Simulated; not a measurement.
# V_S (+2) in a 54-atom cell of MgS (Fm-3m)

How does the lattice of MgS (Fm-3m) respond to V_S at charge +2, and which states lie at the filling edge? The model is a cell of 54 host atoms with 1 S taken out.

Method: plane-wave PAW DFT, PBEsol; relaxation and single points of a defect supercell at fixed charge in a uniform background.

### 1. The starting structure

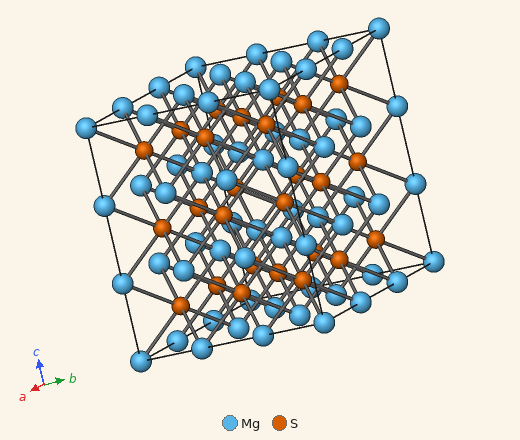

The cell as given, slightly off an axis (magnesium blue, sulfur orange). Bonds to atoms that aren't drawn are left out. Some periodic images of atoms are drawn too.

The cell holds 53 atoms: 27 Mg and 26 S. Cell: a = 10.992 Å, b = 10.992 Å, c = 10.992 Å, α = 60.0°, β = 60.0°, γ = 60.0°. It derives from MgS (space group Fm-3m). Nearest the centre at fractional (0.500, 0.500, 0.500): Mg50 at 2.59 Å, Mg46 at 2.59 Å, Mg34 at 2.59 Å, Mg28 at 2.59 Å, Mg32 at 2.59 Å, Mg44 at 2.59 Å, S26 at 3.66 Å, S24 at 3.66 Å. The cell carries charge +2.

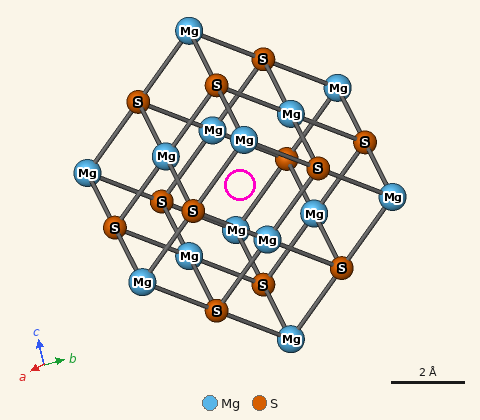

The atoms within 5 Å of the centre. A ring marks the centre wherever it is empty.

The host's dielectric constants go in as inputs: 5.53 for the electrons alone, 14.81 with the ions, from a response run on this crystal (DFPT, PBEsol) at that run's own cell.

The cell's shortest repeat is 11.0 Å.

### 2. Geometry, PBEsol

Each atom starts 0.05 Å or so off its site in a random direction: a symmetric start keeps its symmetry, and would miss off-centre moves and Jahn–Teller distortions. Forces are taken at one point at (¼, ¼, ¼). The cell holds 2 electrons fewer than the neutral one, with a uniform background that keeps it neutral on the whole.

qp2.relax/input.yaml

```yaml
crystal:
  lattice:
    - [0.0, 7.77285385, 7.77285385]
    - [7.77285385, 0.0, 7.77285385]
    - [7.77285385, 7.77285385, 0.0]
  atoms:
    - { symbol: Mg, position: [0.0, 0.0, 0.0] }
    - { symbol: S, position: [0.16666667, 0.16666667, 0.16666667] }
    - { symbol: Mg, position: [0.0, 0.0, 0.33333333] }
    - { symbol: S, position: [0.16666667, 0.16666667, 0.5] }
    - { symbol: Mg, position: [0.0, 0.0, 0.66666667] }
    - { symbol: S, position: [0.16666667, 0.16666667, 0.83333333] }
    - { symbol: Mg, position: [0.0, 0.33333333, 0.0] }
    - { symbol: S, position: [0.16666667, 0.5, 0.16666667] }
    - { symbol: Mg, position: [0.0, 0.33333333, 0.33333333] }
    - { symbol: S, position: [0.16666667, 0.5, 0.5] }
    - { symbol: Mg, position: [0.0, 0.33333333, 0.66666667] }
    - { symbol: S, position: [0.16666667, 0.5, 0.83333333] }
    - { symbol: Mg, position: [0.0, 0.66666667, 0.0] }
    - { symbol: S, position: [0.16666667, 0.83333333, 0.16666667] }
    - { symbol: Mg, position: [0.0, 0.66666667, 0.33333333] }
    - { symbol: S, position: [0.16666667, 0.83333333, 0.5] }
    - { symbol: Mg, position: [0.0, 0.66666667, 0.66666667] }
    - { symbol: S, position: [0.16666667, 0.83333333, 0.83333333] }
    - { symbol: Mg, position: [0.33333333, 0.0, 0.0] }
    - { symbol: S, position: [0.5, 0.16666667, 0.16666667] }
    - { symbol: Mg, position: [0.33333333, 0.0, 0.33333333] }
    - { symbol: S, position: [0.5, 0.16666667, 0.5] }
    - { symbol: Mg, position: [0.33333333, 0.0, 0.66666667] }
    - { symbol: S, position: [0.5, 0.16666667, 0.83333333] }
    - { symbol: Mg, position: [0.33333333, 0.33333333, 0.0] }
    - { symbol: S, position: [0.5, 0.5, 0.16666667] }
    - { symbol: Mg, position: [0.33333333, 0.33333333, 0.33333333] }
    - { symbol: Mg, position: [0.33333333, 0.33333333, 0.66666667] }
    - { symbol: S, position: [0.5, 0.5, 0.83333333] }
    - { symbol: Mg, position: [0.33333333, 0.66666667, 0.0] }
    - { symbol: S, position: [0.5, 0.83333333, 0.16666667] }
    - { symbol: Mg, position: [0.33333333, 0.66666667, 0.33333333] }
    - { symbol: S, position: [0.5, 0.83333333, 0.5] }
    - { symbol: Mg, position: [0.33333333, 0.66666667, 0.66666667] }
    - { symbol: S, position: [0.5, 0.83333333, 0.83333333] }
    - { symbol: Mg, position: [0.66666667, 0.0, 0.0] }
    - { symbol: S, position: [0.83333333, 0.16666667, 0.16666667] }
    - { symbol: Mg, position: [0.66666667, 0.0, 0.33333333] }
    - { symbol: S, position: [0.83333333, 0.16666667, 0.5] }
    - { symbol: Mg, position: [0.66666667, 0.0, 0.66666667] }
    - { symbol: S, position: [0.83333333, 0.16666667, 0.83333333] }
    - { symbol: Mg, position: [0.66666667, 0.33333333, 0.0] }
    - { symbol: S, position: [0.83333333, 0.5, 0.16666667] }
    - { symbol: Mg, position: [0.66666667, 0.33333333, 0.33333333] }
    - { symbol: S, position: [0.83333333, 0.5, 0.5] }
    - { symbol: Mg, position: [0.66666667, 0.33333333, 0.66666667] }
    - { symbol: S, position: [0.83333333, 0.5, 0.83333333] }
    - { symbol: Mg, position: [0.66666667, 0.66666667, 0.0] }
    - { symbol: S, position: [0.83333333, 0.83333333, 0.16666667] }
    - { symbol: Mg, position: [0.66666667, 0.66666667, 0.33333333] }
    - { symbol: S, position: [0.83333333, 0.83333333, 0.5] }
    - { symbol: Mg, position: [0.66666667, 0.66666667, 0.66666667] }
    - { symbol: S, position: [0.83333333, 0.83333333, 0.83333333] }
  host:
    repeats: [3, 3, 3]
    atoms:
      - { symbol: Mg, position: [0.0, 0.0, 0.0] }
      - { symbol: S, position: [0.5, 0.5, 0.5] }
total_charge: 2
basis:
  ecutwfc: 420
  xc_grid: 2
hamiltonian:
  xc: pbesol
kpoints:
  mp_grid: { grid: [1, 1, 1], shift: [0.25, 0.25, 0.25] }
scf:
  occupations: { method: fixed }
  max_iter: 100
output:
  forces: true
  charged_corrections:
    epsilon: 5.53
    static_epsilon: 14.81
    defect_position: [0.5, 0.5, 0.5]
relax:
  f_tol: 0.02
  max_steps: 80
  random_displacement: { amplitude: 0.05, seed: 745 }
checkpoint:
  write: "../qp2.relax.run"
  compress: false
  write_wavefunctions: true
  write_every: 100000
```

The run is started by

```
$ dft run input.yaml --threads 4 --pin off --max-ram 7536MiB --backend cpu --events-out ev --progress --plain --runs-dir out
```

Numbers of over 12 decimals in the logs are rounded to 6 here.

What it wrote:

```text
[... repeated set-up lines and file paths are left out, and long positions are rounded to six places ...]
Engine: dft, aarch64-unknown-linux-gnu
Pseudopotentials: kind: paw
Pseudopotential: Mg, paw, valence charge 10, recommended cutoff 420 eV (normal), Mg.paw
Pseudopotential: S, paw, valence charge 6, recommended cutoff 420 eV (normal), S.paw
Functional definition: PBEsol
  exchange = pbesol_x
  correlation = pbesol_c
Crystal: 53 atoms, lattice volume = 939.229 Å³
Basis set: ecut = 420 eV, 18197 PW (Γ), exchange–correlation on 150×150×150 points (8 copies of the dense FFT grid, shifted against one another)
Bands: 265, of which v1, the nominal top of the filled ones, is band 212 counted from 1 (211 counted from 0)
Symmetry: 1 space group operations
k-points: 1
Non-local potential: Mg, projectors of the file, l = 0: 3, l = 1: 2, l = 2: 1
Non-local potential: S, projectors of the file, l = 0: 2, l = 1: 2, l = 2: 2
PAW form: soft (Blöchl's): semilocal exchange-correlation on the pseudo side does not see the compensation charge
PAW frozen core: Mg, regenerated for the run's functional, and the local potential with it (the file was generated under x = pbe(κ = 0.804, μ = 0.219515), c = pbe(β = 0.066725))
PAW frozen core: S, regenerated for the run's functional, and the local potential with it (the file was generated under x = pbe(κ = 0.804, μ = 0.219515), c = pbe(β = 0.066725))
PAW one-centre angular grid: Mg, 110 points (default); XC on 64 Gauss nodes
PAW one-centre angular grid: S, 110 points (default); XC on 64 Gauss nodes
Initial density: superposition of atomic densities (neutral atoms scaled as one to the charged cell's electrons: chi_scale 0, normalization atom), corrected by the library's trained network
Initial wavefunctions: pseudopotential atomic-orbital guess
Functional: x = pbesol(κ = 0.804, μ = 0.123457), c = pbesol(β = 0.046)
SCF iter   1: F=—  HF=-74721.928421 eV  |F-HF|=—  |Δ(HF+E_count)|=         —  Δρ=1.11e-2  dr2=4.95e0  ethr=1.77e-3  ⟨swp⟩=7.0  Hψ=904  notcnv=0  defer=48
preconditioner: auto → Resta (q_TF=auto, 2.390 Å⁻¹)  ε∞=3.9  [insulator: Δε(μ)=1.679 eV  Ē_g=10.302 eV  n_scr=180 (ndim 8)  ℏωp=17.5 eV  f_vac=0.000  ε∞_Penn≈3.9]
SCF iter   2: F=—  HF=-74720.782524 eV  |F-HF|=—  |Δ(HF+E_count)|=    1.15e0  Δρ=6.40e-3  dr2=1.55e0  ethr=1.17e-3  ⟨swp⟩=4.0  Hψ=292  notcnv=0  defer=51
SCF iter   3: F=—  HF=-74720.230374 eV  |F-HF|=—  |Δ(HF+E_count)|=   5.52e-1  Δρ=1.66e-3  dr2=7.16e-2  ethr=3.66e-4  ⟨swp⟩=5.0  Hψ=304  notcnv=0  defer=51
SCF iter   4: F=—  HF=-74720.213061 eV  |F-HF|=—  |Δ(HF+E_count)|=   1.73e-2  Δρ=4.73e-4  dr2=3.54e-3  ethr=1.69e-5  ⟨swp⟩=3.0  Hψ=369  notcnv=0  defer=51
SCF iter   5: F=—  HF=-74720.212892 eV  |F-HF|=—  |Δ(HF+E_count)|=   1.68e-4  Δρ=1.24e-4  dr2=2.62e-4  ethr=8.36e-7  ⟨swp⟩=2.0  Hψ=374  notcnv=0  defer=51
SCF iter   6: F=—  HF=-74720.212931 eV  |F-HF|=—  |Δ(HF+E_count)|=   3.83e-5  Δρ=3.43e-5  dr2=2.22e-5  ethr=6.18e-8  ⟨swp⟩=2.0  Hψ=405  notcnv=0  defer=51
SCF iter   7: F=-74720.212935 eV  HF=-74720.212936 eV  |F-HF|=9.61e-7  |Δ(HF+E_count)|=   5.40e-6  Δρ=8.24e-6  dr2=1.62e-6  ethr=2.36e-9  ⟨swp⟩=4.0  Hψ=752  notcnv=0
SCF 1 converged in 7 iterations: F = -74720.212935 eV  dr2 = 1.62e-6
  greatest PAW one-centre occupation: 1.000 electrons in one spin orbital (limit 2), on the Mg atom at site 16 (counted from 0), in its partial waves of l = 0
relax step   1: F+E_penalty+E_count = -74720.21293521 eV  Δ(F+E_penalty+E_count) = +0.000e0 eV  max|allowed force component| = 1.611e0 eV/Å  Δτ_max = 0.0000 Å  (7 SCF iters, dr2 threshold 1.00e-5 eV, accepted)
[... the SCF cycles and remarks between the steps are left out from here to the last step ...]
relax step   2: F+E_penalty+E_count = -74721.66767892 eV  Δ(F+E_penalty+E_count) = -1.455e0 eV  max|allowed force component| = 4.289e-1 eV/Å  Δτ_max = 0.1949 Å  (5 SCF iters, dr2 threshold 1.00e-4 eV, accepted)
relax step   3: F+E_penalty+E_count = -74721.92353540 eV  Δ(F+E_penalty+E_count) = -2.559e-1 eV  max|allowed force component| = 8.931e-2 eV/Å  Δτ_max = 0.0995 Å  (6 SCF iters, dr2 threshold 1.15e-5 eV, accepted)
relax step   4: F+E_penalty+E_count = -74721.88739408 eV  Δ(F+E_penalty+E_count) = +3.614e-2 eV  max|allowed force component| = 1.481e-1 eV/Å  Δτ_max = 0.0556 Å  (6 SCF iters, dr2 threshold 4.98e-7 eV, rejected (line search))
SCF iter   1: F=—  HF=-74721.933860 eV  |F-HF|=—  |Δ(HF+E_count)|=         —  Δρ=2.00e-3  dr2=3.35e-2  ethr=1.02e-4  ⟨swp⟩=5.0  Hψ=490  notcnv=0  defer=49
SCF iter   2: F=—  HF=-74721.929549 eV  |F-HF|=—  |Δ(HF+E_count)|=   4.31e-3  Δρ=1.11e-3  dr2=9.24e-3  ethr=7.91e-6  ⟨swp⟩=2.0  Hψ=285  notcnv=0  defer=51
SCF iter   3: F=—  HF=-74721.928739 eV  |F-HF|=—  |Δ(HF+E_count)|=   8.11e-4  Δρ=1.42e-4  dr2=1.92e-4  ethr=2.18e-6  ⟨swp⟩=2.0  Hψ=395  notcnv=0  defer=51
SCF iter   4: F=—  HF=-74721.928763 eV  |F-HF|=—  |Δ(HF+E_count)|=   2.47e-5  Δρ=3.13e-5  dr2=1.42e-5  ethr=4.53e-8  ⟨swp⟩=2.0  Hψ=284  notcnv=0  defer=46
SCF iter   5: F=—  HF=-74721.928368 eV  |F-HF|=—  |Δ(HF+E_count)|=   3.96e-4  Δρ=8.27e-6  dr2=1.00e-6  ethr=3.34e-9  ⟨swp⟩=2.0  Hψ=394  notcnv=0  defer=46
SCF iter   6: F=—  HF=-74721.928368 eV  |F-HF|=—  |Δ(HF+E_count)|=   7.29e-7  Δρ=2.44e-6  dr2=1.06e-7  ethr=2.36e-11  ⟨swp⟩=4.0  Hψ=878  notcnv=0
SCF iter   7: F=-74721.928368 eV  HF=-74721.928368 eV  |F-HF|=6.58e-9  |Δ(HF+E_count)|=   1.11e-7  Δρ=7.81e-7  dr2=1.27e-8  ethr=2.36e-11  ⟨swp⟩=4.0  Hψ=756  notcnv=0
SCF 5 converged in 7 iterations: F = -74721.928368 eV  dr2 = 1.27e-8
relax step   5: F+E_penalty+E_count = -74721.92836844 eV  Δ(F+E_penalty+E_count) = -4.833e-3 eV  max|allowed force component| = 7.373e-3 eV/Å  Δτ_max = 0.0136 Å  (7 SCF iters, accepted)
NSCF: frozen V_eff on 1 k-points
the band table was solved once a step of the walk had ended and its energy, with any forces and stress, was formed, with the checks that follow a solve (1124 applications of the Hamiltonian). They found nothing against the state; [...]
SCF converged after 7 iterations
Free energy (F): -74721.928368 eV
Harris-Foulkes:  -74721.928368 eV  (|F-HF|=6.58e-9)
Internal energy: -74721.928368 eV  (E = F + TS)
E sigma→0 (E₀):  -74721.928368 eV
Fermi energy:    6.229618 eV
--- Per-component energies (eV) ---
  E_band       = -8953.293000
  E_kinetic    = 4880.009092
  E_local      = -45635.343812  (includes V_loc(G=0)·N_el)
  E_nonlocal   = 3322.372680
  E_hartree    = 16329.745692
  E_xc         = -3300.517662
  E_vxc        = -3312.215581  (∫ρ·V_xc dr)
  E_paw        = -22789.947324  (= ΣΔE_a)
  E_vpaw       = -867.609371  (= ΣTr[D̂ρ^β])
  E_aug_tail   = -0.000042  (compensation charges beyond the density's cutoff)
  E_ewald      = -27531.446956
  E_core_change = 3.199963  (= ΣΔE_core)
  E_smearing   = -0.000000  (= −TS)
  E_closure    = -0.000000  (closes the sum)
  E_deformation_potential = 26.832936  (in the stress; not in F)
  Σ components = -74721.928368   (vs F -74721.928368, Δ=0.00e0)
--- Forces (eV/Å), atoms counted from 1 ---
  atom   1  Mg     0.00101090    -0.00140677    -0.00050657
  atom   2  S      0.00022079     0.00036896     0.00084700
  [... 23 atoms left out ...]
  atom  26  S      0.00271787     0.00003747    -0.00242855
  [... 1 atom left out ...]
  atom  28  Mg     0.00072157     0.00166183    -0.00637846
  [... 3 atoms left out ...]
  atom  32  Mg     0.00090094    -0.00706011     0.00218944
  [... 1 atom left out ...]
  atom  34  Mg     0.00669670    -0.00158150    -0.00181773
  [... 4 atoms left out ...]
  atom  39  S      0.00027703    -0.00083451    -0.00073517
  [... 3 atoms left out ...]
  atom  43  S     -0.00156314    -0.00126578     0.00127742
  atom  44  Mg    -0.00737307     0.00124453     0.00156011
  atom  45  S      0.00378644    -0.00189842    -0.00078749
  atom  46  Mg    -0.00068016     0.00642411    -0.00253961
  [... 3 atoms left out ...]
  atom  50  Mg    -0.00237374    -0.00180361     0.00687917
  [... 3 atoms left out ...]
  max |Σ_I F_I| component: 1.17e-5 eV/Å
--- Charged-cell corrections in eV (Makov–Payne, q = +2.000 e, ε = 14.810) ---
  F (periodic)     = -74721.928368  (uncorrected; the corrections below are reported, never added to it)
  E_corr1          = +0.573512  (monopole, q²α_M/2εL)
  F Makov-Payne    = -74721.354856  (F + E_corr1; no measured alignment; for a localised charge, not one spread in a band: unchecked)
  no potential alignment in this run, which stands beside a crystal: run the host's input off dft write-host-input, and read the two finished runs by dft place-levels (neither reads a slab, a wire or a sheet, whose cell leaves a vacuum)
--- Band table (eV) ---
  k-point 0: bands = ["-68.0930", "-68.0929", "-68.0915", "-68.0912", [... 257 left out ...] "13.5739", "13.5743", "13.6828", "13.6842"]
--- Relaxed structure (5 steps of the walk, 4 accepted, 0 SCFs on fresh bases) ---
  F+E_penalty+E_count = -74721.92836844 eV   max|allowed force component| = 7.373e-3 eV/Å
  atoms:
    - { symbol: Mg, position: [-0.000111, -0.000213, -0.000253] }
    - { symbol: S, position: [0.166049, 0.165971, 0.165962] }
    [... 23 atoms left out ...]
    - { symbol: S, position: [0.500031, 0.499949, 0.173256] }
    [... 1 atom left out ...]
    - { symbol: Mg, position: [0.317186, 0.317206, 0.682511] }
    [... 3 atoms left out ...]
    - { symbol: Mg, position: [0.317292, 0.682520, 0.317128] }
    [... 1 atom left out ...]
    - { symbol: Mg, position: [0.317156, 0.682373, 0.682368] }
    [... 4 atoms left out ...]
    - { symbol: S, position: [0.827216, 0.172453, 0.499780] }
    [... 3 atoms left out ...]
    - { symbol: S, position: [0.827048, 0.499789, 0.172626] }
    - { symbol: Mg, position: [0.682578, 0.317160, 0.317218] }
    - { symbol: S, position: [0.826401, 0.499622, 0.499618] }
    - { symbol: Mg, position: [0.682498, 0.317085, 0.682333] }
    [... 3 atoms left out ...]
    - { symbol: Mg, position: [0.682473, 0.682458, 0.317029] }
    [... 3 atoms left out ...]
```

Elapsed: 42 s, on 4 threads of Arm Neoverse V2, shared host; peak memory 1.6 GiB.

Relaxation path:

```csv
step,energy less that of the first step (eV),largest force component (eV/Å)
1,0.0000,1.6110
2,-1.4547,0.4289
3,-1.7106,0.0893
4,-1.6745,0.1481
5,-1.7154,0.0074
```

Relaxation step 4 was tried and not accepted.

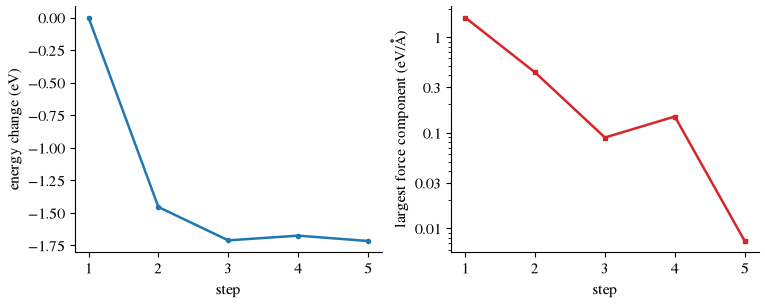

Energy and largest force along the relaxation.

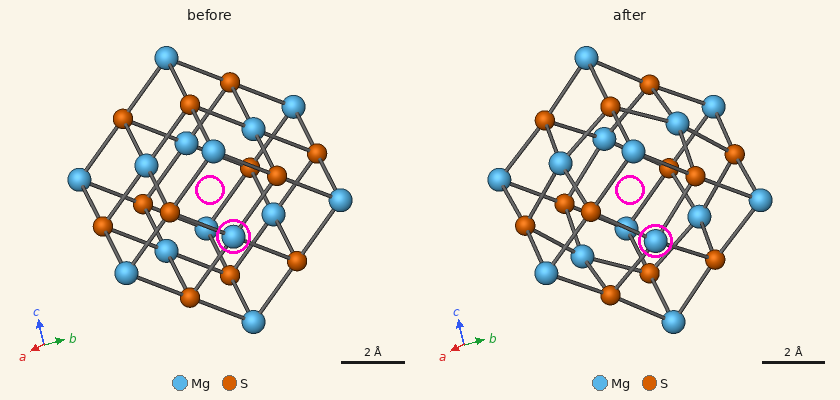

Before and after: the atoms that start within 5 Å of the centre. Mg50, which moves most, is ringed if it is among them. A ring with no atom in it marks the empty centre.

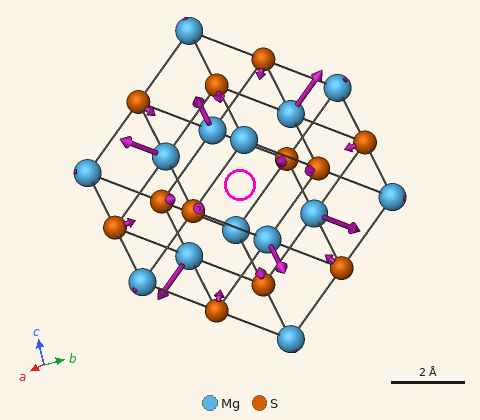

Displacements in the relaxation from the typed sites near the centre, exaggerated, the mean shift taken out; the longest in the cell stands for 0.25 Å. A ring marks the centre wherever it is empty.

The atoms that moved most (Å, from the sites as typed, ahead of the random displacement, the mean shift of all atoms taken out):

```csv
atom,dx,dy,dz,length
Mg50,-0.001,-0.001,0.248,0.248
Mg28,0.001,0.001,-0.248,0.248
Mg46,-0.001,0.248,-0.001,0.248
Mg32,0.001,-0.248,0.001,0.248
Mg34,0.248,-0.001,-0.001,0.248
Mg44,-0.248,0.001,0.001,0.248
S26,0.054,0.054,0.002,0.077
S22,0.054,0.003,0.054,0.077
```

The largest force component ends at 0.0074 eV/Å, within the tolerance of 0.02 eV/Å. The energy fell by 1.72 eV, counted from the randomly displaced start.

The atoms nearest to the centre after the run:

```csv
atom,distance (Å)
Mg34,2.835
Mg46,2.836
Mg50,2.837
Mg32,2.842
Mg28,2.842
Mg44,2.842
S29,3.583
S33,3.584
S45,3.584
S22,3.592
S26,3.592
S10,3.592
S24,3.597
S43,3.597
S16,3.597
S12,3.598
```

(Continued in part 2 of 2.)

[Logs are printed without paths, hosts, clocks, repeated set-up lines and the standing remarks that a program may print on its own settings, such as how far it seeks lower states.]

[Hosts, paths, dates, database ids (printed as entryN), source tags and the programs' standing remarks are cut or masked in the printed files.]

[A defect's name tells the site on which it was built; relaxed atoms can leave that site.]

[For some hosts the program warned that the k-mesh of the response run may be too coarse for force constants and the static dielectric constant; such warnings are not shown here.]
